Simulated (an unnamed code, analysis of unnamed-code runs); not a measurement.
# The vacancy V_P in AlP (F-43m) at charge 0

One charge state (0) of a vacancy in AlP (F-43m), run in a cell of 216 host atoms with 1 P taken out.

Method: plane-wave PAW DFT, LDA; relaxation and single points of a defect supercell, in the unnamed code.

## (1) Starting point

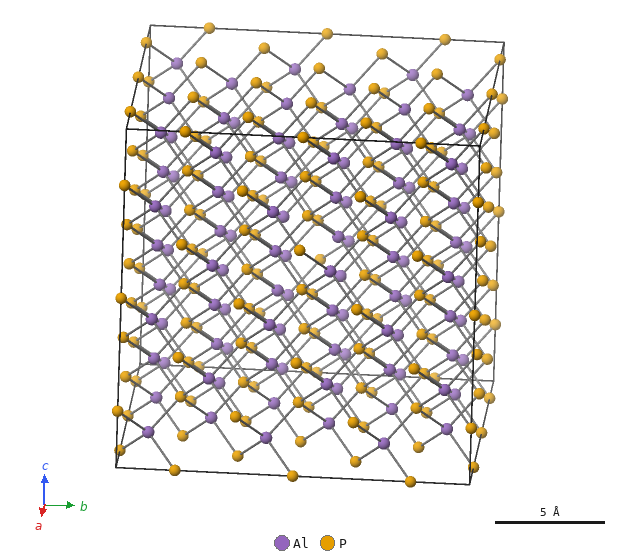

The starting structure, seen slightly off an axis (aluminium purple, phosphorus orange). Some periodic images of atoms are drawn too.

The cell holds 215 atoms: 108 Al and 107 P. Its edges and angles: a = 16.301 Å, b = 16.301 Å, c = 16.301 Å, α = 90.0°, β = 90.0°, γ = 90.0°. It derives from AlP (space group F-43m). Nearest the centre at fractional (0.417, 0.417, 0.583): Al115 at 2.35 Å, Al106 at 2.35 Å, Al112 at 2.35 Å, Al107 at 2.35 Å, P118 at 3.84 Å, P117 at 3.84 Å, P111 at 3.84 Å, P110 at 3.84 Å.

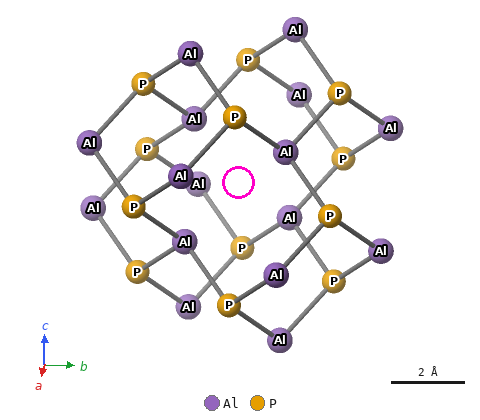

The atoms within 5 Å of the centre. A ring marks the centre wherever it is empty.

The host's dielectric constants go in as inputs: 8.28 for the electrons alone, 10.40 with the ions, computed on the host (DFPT, PBEsol, on the LDA cell), and a cell off the functional's own equilibrium shifts the ionic part.

The cell's shortest repeat is 16.3 Å.

The total moment is held at 1 μB.

## (2) Relaxation, LDA

Each atom starts 0.05 Å or so off its site in a random direction: a symmetric start keeps its symmetry, and would miss off-centre moves and Jahn–Teller distortions. Forces are taken at the zone centre alone. The electron count is odd, so at least one spin is unpaired; this run locks the moment at 1 μB.

Input file q0_M1.relax_smeared/input.yaml:

```yaml
crystal:
  lattice:
    - [5.43374917, 0.0, 0.0]
    - [0.0, 0.0, -5.43374917]
    - [0.0, 5.43374917, 0.0]
  atoms:
    - { symbol: Al, position: [0.0, 0.0, 0.0] }
    - { symbol: Al, position: [0.0, 0.5, 0.5] }
    - { symbol: Al, position: [0.5, 0.0, 0.5] }
    - { symbol: Al, position: [0.5, 0.5, 0.0] }
    - { symbol: P, position: [0.25, 0.25, 0.75] }
    - { symbol: P, position: [0.25, 0.75, 0.25] }
    - { symbol: P, position: [0.75, 0.25, 0.25] }
    - { symbol: P, position: [0.75, 0.75, 0.75] }
  supercell: [3, 3, 3]
  defects: [{ vacancy: 108 }]
basis:
  ecutwfc: 420
  xc_grid: 2
hamiltonian:
  xc: lda
kpoints:
  mp_grid: { grid: [1, 1, 1] }
magnetization:
  spin_polarized: true
  initial_magnetization: 1
  spin_locking: { lock_magnetization: hard }
scf:
  occupations: { method: fermi_dirac, width: 0.01 }
  max_iter: 100
output:
  forces: true
  charged_corrections: { epsilon: 8.28, static_epsilon: 10.4 }
relax:
  f_tol: 0.01
  max_steps: 80
  random_displacement: { amplitude: 0.05, seed: 8 }
checkpoint:
  write: "../q0_M1.relax_smeared.run"
  compress: false
  write_wavefunctions: true
  write_every: 100000
```

The run is started by

```console
dft run input.yaml --threads 4 --pin off --max-ram 18841MiB --backend cpu --events-out ev --progress --plain --runs-dir out
```

Numbers of over 12 decimals in the logs are rounded to 6 here.

The log of the run:

```text
[... repeated set-up lines and file paths are left out, and long positions are rounded to six places ...]
Engine: dft, aarch64-unknown-linux-gnu
Pseudopotentials: kind: paw
Pseudopotential: Al, paw, valence charge 3, recommended cutoff 420 eV (normal), Al.paw
Pseudopotential: P, paw, valence charge 5, recommended cutoff 420 eV (normal), P.paw
Functional definition: SPW92
  exchange = slater_x
  correlation = pw_c
Crystal: 215 atoms, lattice volume = 4331.741 Å³
Basis set: ecut = 420 eV, 84823 PW (Γ), exchange–correlation on 240×240×240 points (8 copies of the dense FFT grid, shifted against one another)
Bands: 645, of which v1, the nominal top of the filled ones, is band 430 counted from 1 (429 counted from 0)
Symmetry: 1 space group operations
k-points: 1
Non-local potential: Al, projectors of the file, l = 0: 2, l = 1: 2, l = 2: 1
Non-local potential: P, projectors of the file, l = 0: 2, l = 1: 2, l = 2: 2
PAW form: soft (Blöchl's): semilocal exchange-correlation on the pseudo side does not see the compensation charge
PAW frozen core: Al, regenerated for the run's functional, and the local potential with it (the file was generated under x = pbe(κ = 0.804, μ = 0.219515), c = pbe(β = 0.066725))
PAW frozen core: P, regenerated for the run's functional, and the local potential with it (the file was generated under x = pbe(κ = 0.804, μ = 0.219515), c = pbe(β = 0.066725))
PAW one-centre angular grid: Al, 110 points (default); XC on 64 Gauss nodes
PAW one-centre angular grid: P, 110 points (default); XC on 64 Gauss nodes
Initial density: superposition of atomic densities (chi_scale 0.1, normalization cell)
Starting moments: Σ|m| = 1 μB on 215 of 215 sites
Initial wavefunctions: pseudopotential atomic-orbital guess
Functional: x = slater, c = lda
SCF iter   1: F=—  HF=-133240.886199 eV  |F-HF|=—  |Δ(HF+E_count)|=         —  Δρ=2.42e-2 (↑2.41e-2 ↓2.42e-2)  dr2=1.45e2  dr2_m=8.99e-4  M=1.000 μB ∫|m|=1.000 μB  β_m=0.30  ethr=3.10e-3  ⟨swp⟩=9.0  Hψ=7476  notcnv=0  defer=192
preconditioner: auto → Resta (q_TF=auto, 2.083 Å⁻¹)  ε∞=4.5  [insulator: Δε(μ)=0.032 eV  Ē_g=8.806 eV  σ=0.010 eV  W_gap=0.66  n_scr=690 (ndim 8)  ℏωp=16.5 eV  f_vac=0.000  D(μ)=36.22/eV (n_scr^D=146)  ε∞_Penn≈4.5]
spin=Collinear: Resta preconditioning applied to the charge; magnetization (m = ρ↑ − ρ↓) channel mixes plain (no charge-response kernel on spin).
SCF iter   2: F=—  HF=-133211.776301 eV  |F-HF|=—  |Δ(HF+E_count)|=    2.91e1  Δρ=1.68e-2 (↑1.67e-2 ↓1.68e-2)  dr2=6.43e1  dr2_m=4.17e-4  M=1.000 μB ∫|m|=1.009 μB  β_m=0.60  ethr=3.10e-3  ⟨swp⟩=2.5  Hψ=2149  notcnv=0  defer=413
SCF iter   3: F=—  HF=-133190.427865 eV  |F-HF|=—  |Δ(HF+E_count)|=    2.13e1  Δρ=2.70e-3 (↑2.70e-3 ↓2.66e-3)  dr2=1.14e0  dr2_m=9.07e-4  M=1.000 μB ∫|m|=1.183 μB  β_m=0.75  ethr=3.10e-3  ⟨swp⟩=3.5  Hψ=1771  notcnv=0  defer=413
SCF iter   4: F=—  HF=-133190.204969 eV  |F-HF|=—  |Δ(HF+E_count)|=   2.23e-1  Δρ=4.16e-4 (↑3.93e-4 ↓4.16e-4)  dr2=3.49e-2  dr2_m=1.11e-4  M=1.000 μB ∫|m|=1.082 μB  β_m=0.87  ethr=1.33e-4  ⟨swp⟩=4.0  Hψ=1989  notcnv=0  defer=414
SCF iter   5: F=—  HF=-133190.221706 eV  |F-HF|=—  |Δ(HF+E_count)|=   1.67e-2  Δρ=1.51e-4 (↑1.38e-4 ↓1.51e-4)  dr2=4.43e-3  dr2_m=8.89e-6  M=1.000 μB ∫|m|=1.038 μB  β_m=0.94  ethr=4.06e-6  ⟨swp⟩=2.0  Hψ=1752  notcnv=0  defer=414
SCF iter   6: F=—  HF=-133190.222101 eV  |F-HF|=—  |Δ(HF+E_count)|=   3.94e-4  Δρ=3.43e-5 (↑3.43e-5 ↓3.40e-5)  dr2=1.87e-3  dr2_m=3.16e-7  M=1.000 μB ∫|m|=1.030 μB  β_m=0.83  ethr=5.16e-7  ⟨swp⟩=3.5  Hψ=1797  notcnv=0  defer=414
SCF iter   7: F=—  HF=-133190.222094 eV  |F-HF|=—  |Δ(HF+E_count)|=   6.62e-6  Δρ=1.04e-5 (↑9.49e-6 ↓1.04e-5)  dr2=2.10e-5  dr2_m=2.02e-7  M=1.000 μB ∫|m|=1.030 μB  β_m=0.84  ethr=2.17e-7  ⟨swp⟩=2.0  Hψ=1378  notcnv=0  defer=414
SCF iter   8: F=-133190.222091 eV  HF=-133190.222092 eV  |F-HF|=1.16e-6  |Δ(HF+E_count)|=   2.63e-6  Δρ=3.15e-6 (↑2.73e-6 ↓3.15e-6)  dr2=2.50e-6  dr2_m=2.09e-8  M=1.000 μB ∫|m|=1.030 μB  ethr=2.91e-10  ⟨swp⟩=4.5  Hψ=3547  notcnv=0
SCF 1 converged in 8 iterations: F = -133190.222091 eV  dr2 = 2.50e-6
  greatest PAW one-centre occupation: 0.780 electrons in one spin orbital (limit 2), on the P atom at site 117 (counted from 0), in its partial waves of l = 0
relax step   1: F+E_penalty+E_count = -133190.22209056 eV  Δ(F+E_penalty+E_count) = +0.000e0 eV  max|allowed force component| = 1.029e0 eV/Å  Δτ_max = 0.0000 Å  (8 SCF iters, dr2 threshold 2.50e-6 eV, accepted)
[... the SCF cycles and remarks between the steps are left out from here to the last step ...]
relax step   2: F+E_penalty+E_count = -133192.95945404 eV  Δ(F+E_penalty+E_count) = -2.737e0 eV  max|allowed force component| = 3.709e-1 eV/Å  Δτ_max = 0.1056 Å  (8 SCF iters, dr2 threshold 6.61e-5 eV, accepted)
relax step   3: F+E_penalty+E_count = -133193.26833535 eV  Δ(F+E_penalty+E_count) = -3.089e-1 eV  max|allowed force component| = 1.650e-1 eV/Å  Δτ_max = 0.1297 Å  (8 SCF iters, dr2 threshold 8.60e-6 eV, accepted)
relax step   4: F+E_penalty+E_count = -133193.32126426 eV  Δ(F+E_penalty+E_count) = -5.293e-2 eV  max|allowed force component| = 4.855e-2 eV/Å  Δτ_max = 0.0977 Å  (8 SCF iters, dr2 threshold 3.54e-6 eV, accepted)
relax step   5: F+E_penalty+E_count = -133193.32856996 eV  Δ(F+E_penalty+E_count) = -7.306e-3 eV  max|allowed force component| = 1.418e-2 eV/Å  Δτ_max = 0.0524 Å  (9 SCF iters, dr2 threshold 2.04e-7 eV, accepted)
SCF iter   1: F=—  HF=-133193.329025 eV  |F-HF|=—  |Δ(HF+E_count)|=         —  Δρ=4.65e-5 (↑4.64e-5 ↓4.65e-5)  dr2=5.30e-4  dr2_m=2.39e-7  M=1.000 μB ∫|m|=1.028 μB  β_m=0.30  ethr=6.08e-7  ⟨swp⟩=5.0  Hψ=2983  notcnv=0  defer=414
SCF iter   2: F=—  HF=-133193.328980 eV  |F-HF|=—  |Δ(HF+E_count)|=   4.54e-5  Δρ=3.35e-5 (↑3.34e-5 ↓3.35e-5)  dr2=2.30e-4  dr2_m=1.27e-7  M=1.000 μB ∫|m|=1.028 μB  β_m=0.62  ethr=6.18e-8  ⟨swp⟩=2.0  Hψ=1920  notcnv=0  defer=414
SCF iter   3: F=—  HF=-133193.328914 eV  |F-HF|=—  |Δ(HF+E_count)|=   6.56e-5  Δρ=5.80e-6 (↑5.77e-6 ↓5.80e-6)  dr2=8.32e-6  dr2_m=5.04e-9  M=1.000 μB ∫|m|=1.028 μB  β_m=0.75  ethr=2.68e-8  ⟨swp⟩=2.0  Hψ=1522  notcnv=0  defer=414
SCF iter   4: F=—  HF=-133193.329096 eV  |F-HF|=—  |Δ(HF+E_count)|=   1.82e-4  Δρ=1.57e-6 (↑1.55e-6 ↓1.57e-6)  dr2=7.79e-7  dr2_m=2.01e-10  M=1.000 μB ∫|m|=1.028 μB  β_m=0.77  ethr=9.69e-10  ⟨swp⟩=3.5  Hψ=2229  notcnv=0  defer=414
SCF iter   5: F=-133193.329096 eV  HF=-133193.329096 eV  |F-HF|=2.10e-8  |Δ(HF+E_count)|=   1.25e-7  Δρ=4.25e-7 (↑4.21e-7 ↓4.25e-7)  dr2=5.80e-8  dr2_m=2.10e-11  M=1.000 μB ∫|m|=1.028 μB  ethr=1.16e-11  ⟨swp⟩=4.0  Hψ=3498  notcnv=0
SCF 6 converged in 5 iterations: F = -133193.329096 eV  dr2 = 5.80e-8
relax step   6: F+E_penalty+E_count = -133193.32909610 eV  Δ(F+E_penalty+E_count) = -5.261e-4 eV  max|allowed force component| = 3.706e-3 eV/Å  Δτ_max = 0.0064 Å  (5 SCF iters, accepted)
NSCF: frozen V_eff on 1 k-points
the band table was solved once a step of the walk had ended and its energy, with any forces and stress, was formed, with the checks that follow a solve (5983 applications of the Hamiltonian). They found nothing against the state; [...]
SCF converged after 5 iterations
Magnetization: 1.0000 μB (430.0000 up, 429.0000 down)
Absolute magnetization: 1.0323 μB (∫|ρ↑−ρ↓|, with the PAW one-centre terms)
Spin contamination: 0.0001 ħ² per cell (⟨S²⟩ above its minimum at these occupations)
Per-site moments (μB) at R_I (Å): [(0.000923445, 0.970839), (0.000947329, 0.970428), (0.000946688, 0.970407), [... 212 left out ...]
Free energy (F): -133193.329096 eV
Harris-Foulkes:  -133193.329096 eV  (|F-HF|=2.10e-8)
Internal energy: -133193.314765 eV  (E = F + TS)
E sigma→0 (E₀):  -133193.321930 eV
Entropy (-TS):   -0.014331 eV (-0.067 meV/atom)
Fermi energy:    6.383665 (↑ 6.383665, ↓ 5.674790) eV
--- Per-component energies (eV) ---
  E_band       = 414.001232
  E_kinetic    = 10128.154705
  E_local      = -9055.184054  (includes V_loc(G=0)·N_el)
  E_nonlocal   = 5008.477630
  E_hartree    = 2698.161815
  E_xc         = -10831.710519
  E_vxc        = -9723.766523  (∫ρ·V_xc dr)
  E_paw        = -105687.001023  (= ΣΔE_a)
  E_vpaw       = -1340.004114  (= ΣTr[D̂ρ^β])
  E_aug_tail   = -0.000068  (compensation charges beyond the density's cutoff)
  E_ewald      = -25472.787245
  E_core_change = 18.573995  (= ΣΔE_core)
  E_smearing   = -0.014331  (= −TS)
  E_closure    = -0.000000  (closes the sum)
  Σ components = -133193.329096   (vs F -133193.329096, Δ=0.00e0)
--- Forces (eV/Å), atoms counted from 1 ---
  atom   1  Al    -0.00029953     0.00038621     0.00065800
  atom   2  Al     0.00050894     0.00030189    -0.00108231
  [... 37 atoms left out ...]
  atom  40  P      0.00130737     0.00030952     0.00144573
  [... 65 atoms left out ...]
  atom 106  Al     0.00098303    -0.00024713     0.00072203
  atom 107  Al     0.00170107    -0.00089764    -0.00021283
  [... 1 atom left out ...]
  atom 109  P     -0.00083747     0.00108062     0.00126630
  atom 110  P     -0.00072047     0.00085637     0.00040861
  atom 111  P     -0.00090408     0.00043609     0.00139498
  atom 112  Al    -0.00327982     0.00336491     0.00248545
  [... 2 atoms left out ...]
  atom 115  Al     0.00151644     0.00054583     0.00016438
  [... 1 atom left out ...]
  atom 117  P      0.00035014    -0.00122209     0.00107280
  atom 118  P     -0.00121122    -0.00185113     0.00059785
  [... 97 atoms left out ...]
  max |Σ_I F_I| component: 1.22e-5 eV/Å
--- Band table (eV) ---
  k-point 0 ↑: bands = ["-6.6146", "-6.2144", "-6.2142", "-6.2134", [... 637 left out ...] "10.0697", "10.1741", "10.1742", "10.1744"]
  k-point 0 ↓: bands = ["-6.6112", "-6.2111", "-6.2109", "-6.2102", [... 637 left out ...] "10.0755", "10.1792", "10.1794", "10.1796"]
--- Relaxed structure (6 steps of the walk, 6 accepted, 0 SCFs on fresh bases) ---
  F+E_penalty+E_count = -133193.32909610 eV   max|allowed force component| = 3.706e-3 eV/Å
  atoms:
    - { symbol: Al, position: [-0.000166, -5.2370897266487985e-5, -0.000114] }
    - { symbol: Al, position: [-0.000223, 0.166555, 0.166641] }
    [... 37 atoms left out ...]
    - { symbol: P, position: [0.251855, 0.581138, 0.584000] }
    [... 65 atoms left out ...]
    - { symbol: Al, position: [0.335818, 0.497101, 0.502740] }
    - { symbol: Al, position: [0.496784, 0.336087, 0.502953] }
    [... 1 atom left out ...]
    - { symbol: P, position: [0.417135, 0.581090, 0.418755] }
    - { symbol: P, position: [0.580886, 0.417230, 0.418827] }
    - { symbol: P, position: [0.580908, 0.581039, 0.582598] }
    - { symbol: Al, position: [0.336345, 0.336388, 0.663421] }
    [... 2 atoms left out ...]
    - { symbol: Al, position: [0.496838, 0.496937, 0.663772] }
    [... 1 atom left out ...]
    - { symbol: P, position: [0.415715, 0.581087, 0.747813] }
    - { symbol: P, position: [0.580985, 0.415838, 0.747846] }
    [... 97 atoms left out ...]
```

The job ended after 16 min (4 threads of Arm Neoverse V2, shared host; peak memory 13 GiB).

Relaxation path:

```csv
step,energy less that of the first step (eV),largest force component (eV/Å)
1,0.0000,1.0287
2,-2.7374,0.3709
3,-3.0462,0.1650
4,-3.0992,0.0486
5,-3.1065,0.0142
6,-3.1070,0.0037
```

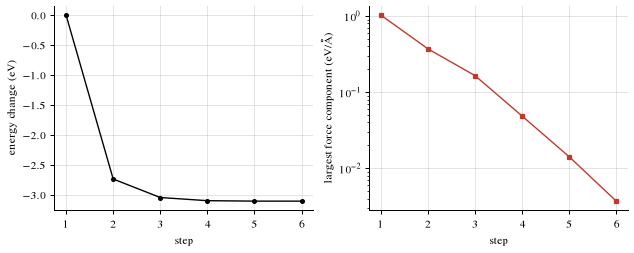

Energy and largest force along the relaxation.

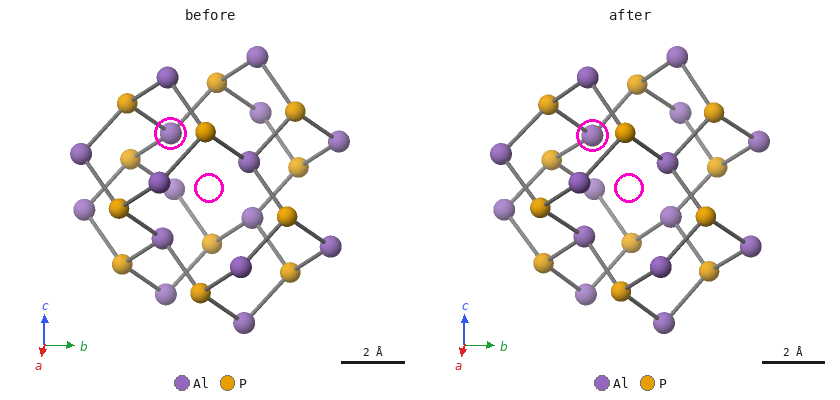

Before and after: the atoms that start within 5 Å of the centre. Al112, which moves most, is ringed if it is among them. A ring with no atom in it marks the empty centre.

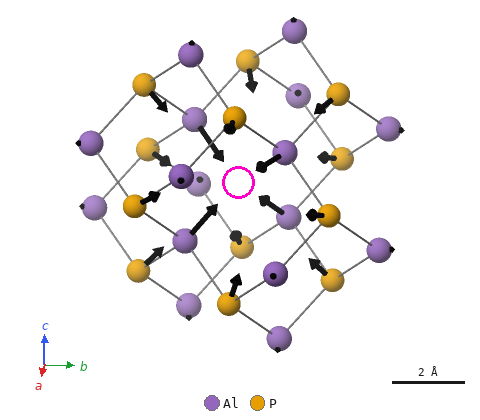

Displacements in the relaxation from the typed sites near the centre, exaggerated, the mean shift taken out; the longest in the cell stands for 0.09 Å. A ring marks the centre wherever it is empty.

The atoms that moved most (Å, from the sites as typed, ahead of the random displacement, the mean shift of all atoms taken out):

```csv
atom,dx,dy,dz,length
Al112,0.053,-0.052,-0.052,0.091
Al107,-0.049,0.049,-0.047,0.083
Al115,-0.048,-0.047,0.048,0.082
Al106,0.044,0.045,0.045,0.078
P47,0.037,-0.037,-0.011,0.053
P16,0.037,-0.011,-0.037,0.053
P94,0.012,-0.036,-0.036,0.052
P110,-0.036,0.036,-0.011,0.052
```

The largest force component ends at 0.0037 eV/Å, within the tolerance of 0.01 eV/Å. The energy fell by 3.11 eV, counted from the randomly displaced start.

The atoms nearest to the centre after the run:

```csv
atom,distance (Å)
Al112,2.265
Al115,2.267
Al107,2.269
Al106,2.276
P111,3.788
P110,3.789
P118,3.790
P117,3.791
P88,3.792
P94,3.792
P109,3.792
P47,3.792
P16,3.795
P86,3.795
P40,3.796
P39,3.797
```

(Continued in part 2 of 2.)

[Logs are printed without paths, hosts, clocks, repeated set-up lines and the standing remarks that a program may print on its own settings, such as how far it seeks lower states.]

[Hosts, paths, dates, database ids (printed as entryN), source tags and the programs' standing remarks are cut or masked in the printed files.]

[A defect's name tells the site on which it was built; relaxed atoms can leave that site.]

[For some hosts the program warned that the k-mesh of the response run may be too coarse for force constants and the static dielectric constant; such warnings are not shown here.]
